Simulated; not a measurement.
**Mo_B (0) in a 54-atom cell of BP (F-43m)**

Wanted: the geometry of Mo_B at charge 0 in BP (F-43m), and the states that it brings. We take a cell of 54 host atoms with 1 B taken out and 1 Mo put in.

Method: plane-wave PAW DFT, r2SCAN; relaxation and single points of a defect supercell.

### 1. Set-up

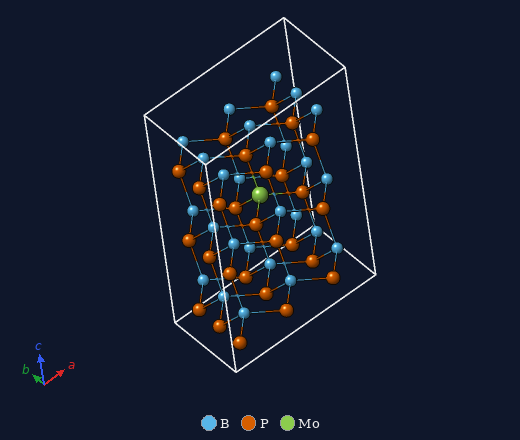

The starting structure, seen slightly off an axis (boron blue, phosphorus orange, molybdenum green).

The cell holds 54 atoms: 26 B, 27 P and 1 Mo. Cell: a = 9.623 Å, b = 9.623 Å, c = 9.623 Å, α = 60.0°, β = 60.0°, γ = 60.0°. It derives from BP (space group F-43m). Nearest the centre at fractional (0.667, 0.333, 0.667): Mo47 at 0.00 Å, P22 at 1.96 Å, P40 at 1.96 Å, P24 at 1.96 Å, P28 at 1.96 Å, B41 at 3.21 Å, B35 at 3.21 Å, B29 at 3.21 Å.

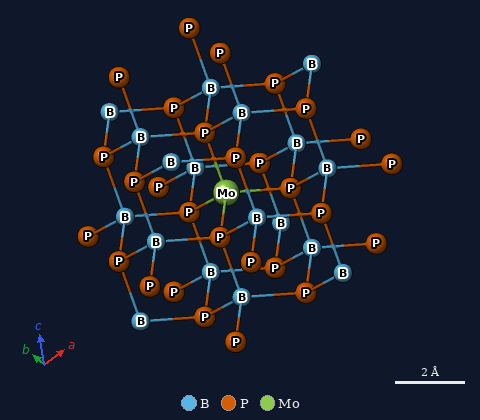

The atoms within 5 Å of the centre.

The host's dielectric constants go in as inputs: 9.31 for the electrons alone, 9.42 with the ions, computed on the host (DFPT, PBEsol, on the r2SCAN cell), and a cell off the functional's own equilibrium shifts the ionic part.

The cell's shortest repeat is 9.6 Å.

The total moment is held at 3 μB.

### 2. Relaxation, r2SCAN

Each atom starts 0.05 Å or so off its site in a random direction: a symmetric start keeps its symmetry, and would miss off-centre moves and Jahn–Teller distortions. Forces are taken on a 2×2×2 shifted mesh. The moment is locked at 3 μB to get this spin state; other moments, where tried, are runs of their own.

The input, q0_M3.relax/input.yaml:

```yaml
crystal:
  lattice:
    - [0.0, 6.80455623, 6.80455623]
    - [6.80455623, 0.0, 6.80455623]
    - [6.80455623, 6.80455623, 0.0]
  atoms:
    - { symbol: B, position: [0.0, 0.0, 0.0] }
    - { symbol: P, position: [0.25, 0.25, 0.25] }
    - { symbol: B, position: [0.0, 0.0, 0.33333333] }
    - { symbol: P, position: [0.25, 0.25, 0.58333333] }
    - { symbol: B, position: [0.0, 0.0, 0.66666667] }
    - { symbol: P, position: [0.25, 0.25, 0.91666667] }
    - { symbol: B, position: [0.0, 0.33333333, 0.0] }
    - { symbol: P, position: [0.25, 0.58333333, 0.25] }
    - { symbol: B, position: [0.0, 0.33333333, 0.33333333] }
    - { symbol: P, position: [0.25, 0.58333333, 0.58333333] }
    - { symbol: B, position: [0.0, 0.33333333, 0.66666667] }
    - { symbol: P, position: [0.25, 0.58333333, 0.91666667] }
    - { symbol: B, position: [0.0, 0.66666667, 0.0] }
    - { symbol: P, position: [0.25, 0.91666667, 0.25] }
    - { symbol: B, position: [0.0, 0.66666667, 0.33333333] }
    - { symbol: P, position: [0.25, 0.91666667, 0.58333333] }
    - { symbol: B, position: [0.0, 0.66666667, 0.66666667] }
    - { symbol: P, position: [0.25, 0.91666667, 0.91666667] }
    - { symbol: B, position: [0.33333333, 0.0, 0.0] }
    - { symbol: P, position: [0.58333333, 0.25, 0.25] }
    - { symbol: B, position: [0.33333333, 0.0, 0.33333333] }
    - { symbol: P, position: [0.58333333, 0.25, 0.58333333] }
    - { symbol: B, position: [0.33333333, 0.0, 0.66666667] }
    - { symbol: P, position: [0.58333333, 0.25, 0.91666667] }
    - { symbol: B, position: [0.33333333, 0.33333333, 0.0] }
    - { symbol: P, position: [0.58333333, 0.58333333, 0.25] }
    - { symbol: B, position: [0.33333333, 0.33333333, 0.33333333] }
    - { symbol: P, position: [0.58333333, 0.58333333, 0.58333333] }
    - { symbol: B, position: [0.33333333, 0.33333333, 0.66666667] }
    - { symbol: P, position: [0.58333333, 0.58333333, 0.91666667] }
    - { symbol: B, position: [0.33333333, 0.66666667, 0.0] }
    - { symbol: P, position: [0.58333333, 0.91666667, 0.25] }
    - { symbol: B, position: [0.33333333, 0.66666667, 0.33333333] }
    - { symbol: P, position: [0.58333333, 0.91666667, 0.58333333] }
    - { symbol: B, position: [0.33333333, 0.66666667, 0.66666667] }
    - { symbol: P, position: [0.58333333, 0.91666667, 0.91666667] }
    - { symbol: B, position: [0.66666667, 0.0, 0.0] }
    - { symbol: P, position: [0.91666667, 0.25, 0.25] }
    - { symbol: B, position: [0.66666667, 0.0, 0.33333333] }
    - { symbol: P, position: [0.91666667, 0.25, 0.58333333] }
    - { symbol: B, position: [0.66666667, 0.0, 0.66666667] }
    - { symbol: P, position: [0.91666667, 0.25, 0.91666667] }
    - { symbol: B, position: [0.66666667, 0.33333333, 0.0] }
    - { symbol: P, position: [0.91666667, 0.58333333, 0.25] }
    - { symbol: B, position: [0.66666667, 0.33333333, 0.33333333] }
    - { symbol: P, position: [0.91666667, 0.58333333, 0.58333333] }
    - { symbol: Mo, position: [0.66666667, 0.33333333, 0.66666667], spin: 3.0 }
    - { symbol: P, position: [0.91666667, 0.58333333, 0.91666667] }
    - { symbol: B, position: [0.66666667, 0.66666667, 0.0] }
    - { symbol: P, position: [0.91666667, 0.91666667, 0.25] }
    - { symbol: B, position: [0.66666667, 0.66666667, 0.33333333] }
    - { symbol: P, position: [0.91666667, 0.91666667, 0.58333333] }
    - { symbol: B, position: [0.66666667, 0.66666667, 0.66666667] }
    - { symbol: P, position: [0.91666667, 0.91666667, 0.91666667] }
  host:
    repeats: [3, 3, 3]
    atoms:
      - { symbol: B, position: [0.0, 0.0, 0.0] }
      - { symbol: P, position: [0.75, 0.75, 0.75] }
basis:
  ecutwfc: 500
  xc_grid: 2
hamiltonian:
  xc: r2scan
  pseudopotentials: { kind: paw, paw: { folder: soft_1 } }
kpoints:
  mp_grid: { grid: [2, 2, 2], shift: [0.5, 0.5, 0.5] }
magnetization:
  spin_polarized: true
  initial_magnetization: 3
  spin_locking: { lock_magnetization: hard }
scf:
  occupations: { method: fixed }
  max_iter: 100
output:
  forces: true
  charged_corrections:
    epsilon: 9.31
    static_epsilon: 9.42
    defect_position: [0.666667, 0.333333, 0.666667]
relax:
  f_tol: 0.02
  max_steps: 80
  random_displacement: { amplitude: 0.05, seed: 268 }
checkpoint:
  write: "../q0_M3.relax.run"
  compress: false
  write_wavefunctions: true
  write_every: 100000
```

Command:

```
> dft run input.yaml --threads 4 --pin off --max-ram 7536MiB --backend cpu --events-out ev --progress --plain --runs-dir out
```

Numbers of over 12 decimals in the logs are rounded to 6 here.

Output:

```text
[... repeated set-up lines and file paths are left out, and long positions are rounded to six places ...]
Warning: This run holds its total moment fixed (magnetization.spin_locking.lock_magnetization: hard) and mixes its density by anderson or broyden (scf.mixing.algorithm, typed or taken by auto). [...]
Engine: dft, aarch64-unknown-linux-gnu
Pseudopotentials: kind: paw
Pseudopotential: B, paw, valence charge 3, recommended cutoff 500 eV (meta_gga), soft_1/B.paw
Pseudopotential: P, paw, valence charge 5, recommended cutoff 500 eV (meta_gga), soft_1/P.paw
Pseudopotential: Mo, paw, valence charge 14, recommended cutoff 500 eV (meta_gga), soft_1/Mo.paw
Functional definition: r2SCAN
  parameter k0 = 0.174
  parameter k1 = 0.065
  parameter a1 = 4.9479
  exchange = r2scan_x(k0 = k0, k1 = k1, a1 = a1)
  correlation = r2scan_c
Crystal: 54 atoms, lattice volume = 630.129 Å³
Basis set: ecut = 500 eV, 16049 PW (Γ), exchange–correlation on 144×144×144 points (8 copies of the dense FFT grid, shifted against one another)
Bands: 169, of which v1, the nominal top of the filled ones, is band 114 counted from 1 (113 counted from 0)
Symmetry: 1 space group operations
k-points: 4 of 8 (time reversal used)
Non-local potential: B, projectors of the file, l = 0: 2, l = 1: 2, l = 2: 1
Non-local potential: P, projectors of the file, l = 0: 2, l = 1: 2, l = 2: 1
Non-local potential: Mo, projectors of the file, l = 0: 3, l = 1: 2, l = 2: 2, l = 3: 1
PAW form: soft (Blöchl's): semilocal exchange-correlation on the pseudo side does not see the compensation charge
PAW frozen core: B, regenerated for the run's functional (the file was generated under x = pbe(κ = 0.804, μ = 0.219515), c = pbe(β = 0.066725))
PAW frozen core: P, regenerated for the run's functional (the file was generated under x = pbe(κ = 0.804, μ = 0.219515), c = pbe(β = 0.066725))
PAW frozen core: Mo, regenerated for the run's functional (the file was generated under x = pbe(κ = 0.804, μ = 0.219515), c = pbe(β = 0.066725))
PAW one-centre angular grid: B, 302 points (default); XC on 223 of its mesh's 2233 points in the sphere
PAW one-centre angular grid: P, 302 points (default); XC on 160 Gauss nodes
PAW one-centre angular grid: Mo, 590 points (default); XC on 160 Gauss nodes
Initial density: superposition of atomic densities (chi_scale 0.1, normalization cell)
Starting moments: Σ|m| = 3 μB on 1 of 54 sites
Initial wavefunctions: pseudopotential atomic-orbital guess
Functional: x = r2scan, c = r2scan; τ floored in thin density (d = 2e-4 eV/Å³)
SCF iter   1: F=—  HF=-29557.184981 eV  |F-HF|=—  |Δ(HF+E_count)|=         —  Δρ=4.57e-2 (↑4.57e-2 ↓4.48e-2)  dr2=4.70e1  dr2_τ=1.51e0  dr2_m=1.61e0  M=3.000 μB ∫|m|=3.022 μB  β_m=1.20  ethr=3.10e-3  ⟨swp⟩=6.2  Hψ=5041  notcnv=0  defer=410
preconditioner: auto → Resta (q_TF=auto, 2.301 Å⁻¹)  ε∞=4.6  [insulator: Δε(μ)=0.030 eV  Ē_g=11.518 eV  n_scr=136 (ndim 8)  ℏωp=21.9 eV  f_vac=0.000  ε∞_Penn≈4.6]
spin=Collinear: Resta preconditioning applied to the charge; magnetization (m = ρ↑ − ρ↓) channel mixes plain (no charge-response kernel on spin).
SCF iter   2: F=—  HF=-29552.083315 eV  |F-HF|=—  |Δ(HF+E_count)|=    5.10e0  Δρ=2.94e-2 (↑2.94e-2 ↓2.94e-2)  dr2=2.15e1  dr2_τ=5.61e-2  dr2_m=8.85e-3  M=3.000 μB ∫|m|=3.077 μB  β_m=1.20  ethr=3.10e-3  ⟨swp⟩=2.9  Hψ=2361  notcnv=0  defer=423  κ⁻¹=1.0e0(r=1)
SCF iter   3: F=—  HF=-29549.193303 eV  |F-HF|=—  |Δ(HF+E_count)|=    2.89e0  Δρ=1.27e-2 (↑1.27e-2 ↓1.26e-2)  dr2=3.66e0  dr2_τ=1.99e-2  dr2_m=2.14e-2  M=3.000 μB ∫|m|=3.158 μB  β_m=1.20  ethr=3.10e-3  ⟨swp⟩=2.0  Hψ=1758  notcnv=0  defer=420  κ⁻¹=1.5e-1(r=2)
SCF iter   4: F=—  HF=-29548.986032 eV  |F-HF|=—  |Δ(HF+E_count)|=   2.07e-1  Δρ=5.15e-3 (↑5.15e-3 ↓5.10e-3)  dr2=6.93e-1  dr2_τ=2.18e-3  dr2_m=6.93e-4  M=3.000 μB ∫|m|=3.132 μB  β_m=1.20  ethr=1.61e-3  ⟨swp⟩=3.0  Hψ=1870  notcnv=0  defer=426  κ⁻¹=9.3e-3(r=3)
SCF iter   5: F=—  HF=-29548.956835 eV  |F-HF|=—  |Δ(HF+E_count)|=   2.92e-2  Δρ=1.50e-3 (↑1.50e-3 ↓1.46e-3)  dr2=5.61e-2  dr2_τ=3.50e-4  dr2_m=7.55e-4  M=3.000 μB ∫|m|=3.092 μB  β_m=1.20  ethr=3.05e-4  ⟨swp⟩=3.0  Hψ=1903  notcnv=0  defer=427  κ⁻¹=2.6e-3(r=4)
SCF iter   6: F=—  HF=-29548.966909 eV  |F-HF|=—  |Δ(HF+E_count)|=   1.01e-2  Δρ=7.78e-4 (↑7.68e-4 ↓7.78e-4)  dr2=9.01e-3  dr2_τ=2.33e-4  dr2_m=6.04e-5  M=3.000 μB ∫|m|=3.100 μB  β_m=1.20  ethr=2.47e-5  ⟨swp⟩=3.1  Hψ=1983  notcnv=0  defer=428  κ⁻¹=2.7e-4(r=5)
SCF iter   7: F=—  HF=-29548.969787 eV  |F-HF|=—  |Δ(HF+E_count)|=   2.88e-3  Δρ=4.34e-4 (↑4.25e-4 ↓4.34e-4)  dr2=2.32e-3  dr2_τ=6.57e-5  dr2_m=1.33e-5  M=3.000 μB ∫|m|=3.111 μB  β_m=1.20  ethr=3.97e-6  ⟨swp⟩=2.9  Hψ=2193  notcnv=0  defer=428  κ⁻¹=4.2e-5(r=6)
SCF iter   8: F=—  HF=-29548.970954 eV  |F-HF|=—  |Δ(HF+E_count)|=   1.17e-3  Δρ=1.98e-4 (↑1.98e-4 ↓1.95e-4)  dr2=4.58e-4  dr2_τ=1.31e-5  dr2_m=2.99e-6  M=3.000 μB ∫|m|=3.110 μB  β_m=1.20  ethr=1.02e-6  ⟨swp⟩=3.0  Hψ=1860  notcnv=0  defer=428  κ⁻¹=1.9e-5(r=7)
SCF iter   9: F=—  HF=-29548.971314 eV  |F-HF|=—  |Δ(HF+E_count)|=   3.60e-4  Δρ=4.65e-5 (↑4.65e-5 ↓4.63e-5)  dr2=4.46e-5  dr2_τ=3.19e-7  dr2_m=3.49e-7  M=3.000 μB ∫|m|=3.109 μB  β_m=1.20  ethr=2.02e-7  ⟨swp⟩=3.0  Hψ=1923  notcnv=0  defer=428  κ⁻¹=1.4e-6(r=8)
SCF iter  10: F=-29548.971316 eV  HF=-29548.971321 eV  |F-HF|=4.29e-6  |Δ(HF+E_count)|=   6.64e-6  Δρ=1.83e-5 (↑1.77e-5 ↓1.83e-5)  dr2=6.50e-6  dr2_τ=1.58e-7  dr2_m=1.38e-7  M=3.000 μB ∫|m|=3.108 μB  ethr=4.41e-9  ⟨swp⟩=4.5  Hψ=3771  notcnv=0
SCF 1 converged in 10 iterations: F = -29548.971316 eV  dr2 = 6.50e-6
  greatest PAW one-centre occupation: 1.002 electrons in one spin orbital (limit 2), on the Mo atom at site 46 (counted from 0), in its partial waves of l = 1
relax step   1: F+E_penalty+E_count = -29548.97131627 eV  Δ(F+E_penalty+E_count) = +0.000e0 eV  max|allowed force component| = 8.373e0 eV/Å  Δτ_max = 0.0000 Å  (10 SCF iters, dr2 threshold 1.00e-5 eV, accepted)
[... the SCF cycles and remarks between the steps are left out from here to the last step ...]
relax step   2: F+E_penalty+E_count = -29554.45586567 eV  Δ(F+E_penalty+E_count) = -5.485e0 eV  max|allowed force component| = 2.593e0 eV/Å  Δτ_max = 0.1948 Å  (7 SCF iters, dr2 threshold 1.00e-4 eV, accepted)
relax step   3: F+E_penalty+E_count = -29555.69411478 eV  Δ(F+E_penalty+E_count) = -1.238e0 eV  max|allowed force component| = 3.711e-1 eV/Å  Δτ_max = 0.1464 Å  (7 SCF iters, dr2 threshold 1.00e-4 eV, accepted)
relax step   4: F+E_penalty+E_count = -29555.71737462 eV  Δ(F+E_penalty+E_count) = -2.326e-2 eV  max|allowed force component| = 4.714e-2 eV/Å  Δτ_max = 0.0211 Å  (6 SCF iters, dr2 threshold 8.61e-6 eV, accepted)
relax step   5: F+E_penalty+E_count = -29555.71815448 eV  Δ(F+E_penalty+E_count) = -7.799e-4 eV  max|allowed force component| = 2.500e-2 eV/Å  Δτ_max = 0.0059 Å  (7 SCF iters, accepted)
SCF iter   1: F=—  HF=-29555.716713 eV  |F-HF|=—  |Δ(HF+E_count)|=         —  Δρ=2.53e-4 (↑2.53e-4 ↓2.34e-4)  dr2=1.87e-4  dr2_τ=7.52e-4  dr2_m=2.67e-4  M=3.000 μB ∫|m|=3.148 μB  β_m=1.20  ethr=1.23e-6  ⟨swp⟩=5.0  Hψ=2742  notcnv=0  defer=428
SCF iter   2: F=—  HF=-29555.718610 eV  |F-HF|=—  |Δ(HF+E_count)|=   1.90e-3  Δρ=9.74e-5 (↑9.74e-5 ↓8.66e-5)  dr2=1.06e-4  dr2_τ=1.90e-6  dr2_m=4.23e-6  M=3.000 μB ∫|m|=3.148 μB  β_m=1.20  ethr=8.23e-8  ⟨swp⟩=3.0  Hψ=2389  notcnv=0  defer=428  κ⁻¹=1.0e0(r=1)
SCF iter   3: F=—  HF=-29555.718630 eV  |F-HF|=—  |Δ(HF+E_count)|=   1.99e-5  Δρ=6.61e-5 (↑6.57e-5 ↓6.61e-5)  dr2=5.74e-5  dr2_τ=1.02e-6  dr2_m=7.97e-8  M=3.000 μB ∫|m|=3.148 μB  β_m=1.20  ethr=4.65e-8  ⟨swp⟩=2.0  Hψ=1855  notcnv=0  defer=428  κ⁻¹=1.2e-2(r=2)
SCF iter   4: F=—  HF=-29555.718396 eV  |F-HF|=—  |Δ(HF+E_count)|=   2.34e-4  Δρ=2.24e-5 (↑2.06e-5 ↓2.24e-5)  dr2=5.47e-6  dr2_τ=1.56e-7  dr2_m=1.54e-7  M=3.000 μB ∫|m|=3.148 μB  β_m=1.20  ethr=2.53e-8  ⟨swp⟩=2.0  Hψ=1852  notcnv=0  defer=428  κ⁻¹=3.0e-3(r=3)
SCF iter   5: F=—  HF=-29555.718399 eV  |F-HF|=—  |Δ(HF+E_count)|=   2.76e-6  Δρ=6.76e-6 (↑6.55e-6 ↓6.76e-6)  dr2=8.57e-7  dr2_τ=1.18e-8  dr2_m=1.59e-8  M=3.000 μB ∫|m|=3.148 μB  β_m=1.20  ethr=2.41e-9  ⟨swp⟩=2.5  Hψ=1862  notcnv=0  defer=428  κ⁻¹=4.8e-4(r=4)
SCF iter   6: F=—  HF=-29555.718399 eV  |F-HF|=—  |Δ(HF+E_count)|=   2.28e-7  Δρ=3.08e-6 (↑3.08e-6 ↓2.62e-6)  dr2=1.30e-7  dr2_τ=2.30e-9  dr2_m=5.41e-9  M=3.000 μB ∫|m|=3.148 μB  β_m=1.20  ethr=3.77e-10  ⟨swp⟩=2.5  Hψ=1861  notcnv=0  defer=428  κ⁻¹=8.2e-5(r=5)
SCF iter   7: F=-29555.718399 eV  HF=-29555.718399 eV  |F-HF|=1.85e-8  |Δ(HF+E_count)|=   9.78e-8  Δρ=1.42e-6 (↑1.42e-6 ↓1.28e-6)  dr2=2.59e-8  dr2_τ=4.89e-10  dr2_m=6.12e-10  M=3.000 μB ∫|m|=3.148 μB  ethr=4.41e-11  ⟨swp⟩=4.5  Hψ=3556  notcnv=0
SCF 6 converged in 7 iterations: F = -29555.718399 eV  dr2 = 2.59e-8
relax step   6: F+E_penalty+E_count = -29555.71839901 eV  Δ(F+E_penalty+E_count) = -2.445e-4 eV  max|allowed force component| = 1.701e-2 eV/Å  Δτ_max = 0.0062 Å  (7 SCF iters, accepted)
NSCF: frozen V_eff on 4 k-points
the band table was solved once a step of the walk had ended and its energy, with any forces and stress, was formed, with the checks that follow a solve (8272 applications of the Hamiltonian). They found nothing against the state; [...]
iter 1 solved again at ethr=1.14e-11 eV; its pass at ethr=3.10e-3 eV (dr2=2.60e-8 eV) is discarded
SCF iter   1: F=—  HF=-29555.718399 eV  |F-HF|=—  |Δ(HF+E_count)|=         —  Δρ=1.42e-6 (↑1.42e-6 ↓1.28e-6)  dr2=2.60e-8  dr2_τ=4.90e-10  dr2_m=6.11e-10  M=3.000 μB ∫|m|=3.148 μB  β_m=1.20  ethr=1.14e-11  ⟨swp⟩=1.0  Hψ=3776  notcnv=0
SCF iter   2: F=-29555.718399 eV  HF=-29555.718399 eV  |F-HF|=1.04e-8  |Δ(HF+E_count)|=   1.17e-8  Δρ=1.02e-6 (↑1.02e-6 ↓9.71e-7)  dr2=1.48e-8  dr2_τ=2.46e-10  dr2_m=5.77e-11  M=3.000 μB ∫|m|=3.148 μB  ethr=1.14e-11  ⟨swp⟩=3.0  Hψ=3196  notcnv=0
SCF 7 converged in 2 iterations: F = -29555.718399 eV  dr2 = 1.48e-8
NSCF: frozen V_eff on 4 k-points
the band table was solved once a step of the walk had ended and its energy, with any forces and stress, was formed, with the checks that follow a solve (4961 applications of the Hamiltonian). They found nothing against the state; [...]
SCF converged after 2 iterations
Stability not checked: this state was not tested for a lower state beside it, because the mixer in use, unlike msr1, does not test its closes by its own steps (another_mixer; see scf.mixing.algorithm and scf.lower_state_search)
Magnetization: 3.0000 μB (115.0000 up, 112.0000 down)
Absolute magnetization: 3.1513 μB (∫|ρ↑−ρ↓|, with the PAW one-centre terms)
Spin contamination: 0.0253 ħ² per cell (⟨S²⟩ above its minimum at these occupations)
Per-site moments (μB) at R_I (Å): [(0.000290402, 0.808985), (0.013277, 0.797111), (0.00136111, 0.808993), [... 51 left out ...]
Free energy (F): -29555.718399 eV
Harris-Foulkes:  -29555.718399 eV  (|F-HF|=1.04e-8)
Internal energy: -29555.718399 eV  (E = F + TS)
E sigma→0 (E₀):  -29555.718399 eV
Fermi energy:    11.003012 (↑ 11.361407, ↓ 9.260258) eV
--- Per-component energies (eV) ---
  E_band       = 377.723155
  E_kinetic    = 3663.236823
  E_local      = -3231.062271  (includes V_loc(G=0)·N_el)
  E_nonlocal   = 1198.339166
  E_hartree    = 1099.284000
  E_xc         = -2888.909414
  E_vxc        = -3160.313379  (∫ρ·V_xc dr)
  E_paw        = -20584.481348  (= ΣΔE_a)
  E_vpaw       = -439.787516  (= ΣTr[D̂ρ^β])
  E_aug_tail   = 0.000031  (compensation charges beyond the density's cutoff)
  E_vtau       = 148.742072  (kinetic-family band-sum trace: ∫τ·v_τ [+ j·A + Jᵃ·Aᵃ] dr)
  E_ewald      = -8808.971947
  E_core_change = -3.153439  (= ΣΔE_core)
  E_smearing   = -0.000000  (= −TS)
  E_closure    = 0.000000  (closes the sum)
  Σ components = -29555.718399   (vs F -29555.718399, Δ=0.00e0)
--- Forces (eV/Å), atoms counted from 1 ---
  atom   1  B     -0.00173339    -0.00051695    -0.00225401
  atom   2  P      0.00293684    -0.00407067    -0.00096282
  [... 19 atoms left out ...]
  atom  22  P     -0.00752309    -0.00257989    -0.00138691
  [... 1 atom left out ...]
  atom  24  P      0.00215642    -0.00161621    -0.00765719
  atom  25  B     -0.00220561    -0.00279006     0.00404471
  [... 2 atoms left out ...]
  atom  28  P     -0.00152018    -0.00806998     0.00336952
  atom  29  B      0.00124836    -0.00352738    -0.00346304
  [... 5 atoms left out ...]
  atom  35  B      0.00064930     0.00013992    -0.00009642
  [... 4 atoms left out ...]
  atom  40  P     -0.00673769    -0.00270371     0.00099717
  atom  41  B     -0.00195114    -0.00021634    -0.00155245
  [... 3 atoms left out ...]
  atom  45  B      0.00010147    -0.00070870    -0.00393500
  [... 1 atom left out ...]
  atom  47  Mo     0.01658825     0.01702218     0.00759350
  [... 7 atoms left out ...]
  max |Σ_I F_I| component: 3.59e-3 eV/Å
--- Band table (eV; the first three rows and the last of 8) ---
  k-point 0 ↑: bands = ["-52.6659", "-26.3495", "-26.3337", "-26.3326", [... 161 left out ...] "16.3587", "16.3589", "16.3948", "16.6915"]
  k-point 1 ↑: bands = ["-52.6659", "-26.3495", "-26.3337", "-26.3326", [... 161 left out ...] "15.9954", "16.1186", "16.1917", "16.2621"]
  [... further k-points left out ...]
--- Relaxed structure (6 steps of the walk, 6 accepted, 0 SCFs on fresh bases) ---
  F+E_penalty+E_count = -29555.71839901 eV   max|allowed force component| = 1.701e-2 eV/Å
  atoms:
    - { symbol: B, position: [0.000953, -0.001246, 0.000122] }
    - { symbol: P, position: [0.250507, 0.249048, 0.249587] }
    [... 19 atoms left out ...]
    - { symbol: P, position: [0.573509, 0.238360, 0.572716] }
    [... 1 atom left out ...]
    - { symbol: P, position: [0.571361, 0.236132, 0.953931] }
    - { symbol: B, position: [0.329199, 0.332934, 0.003674] }
    [... 2 atoms left out ...]
    - { symbol: P, position: [0.571189, 0.619961, 0.570421] }
    - { symbol: B, position: [0.329870, 0.332868, 0.667228] }
    [... 5 atoms left out ...]
    - { symbol: B, position: [0.329134, 0.669304, 0.667348] }
    [... 4 atoms left out ...]
    - { symbol: P, position: [0.955240, 0.235975, 0.570398] }
    - { symbol: B, position: [0.668050, -0.005319, 0.667237] }
    [... 3 atoms left out ...]
    - { symbol: B, position: [0.668064, 0.332881, 0.328986] }
    [... 1 atom left out ...]
    - { symbol: Mo, position: [0.669395, 0.334112, 0.667989] }
    [... 7 atoms left out ...]
```

It took 6.6 min on 4 threads of Arm Neoverse V1, shared host; peak memory 3.7 GiB.

[end of part 1 of 2]

[Logs are printed without paths, hosts, clocks, repeated set-up lines and the standing remarks that a program may print on its own settings, such as how far it seeks lower states.]

[Hosts, paths, dates, database ids (printed as entryN), source tags and the programs' standing remarks are cut or masked in the printed files.]

[A defect's name tells the site on which it was built; relaxed atoms can leave that site.]

[For some hosts the program warned that the k-mesh of the response run may be too coarse for force constants and the static dielectric constant; such warnings are not shown here.]
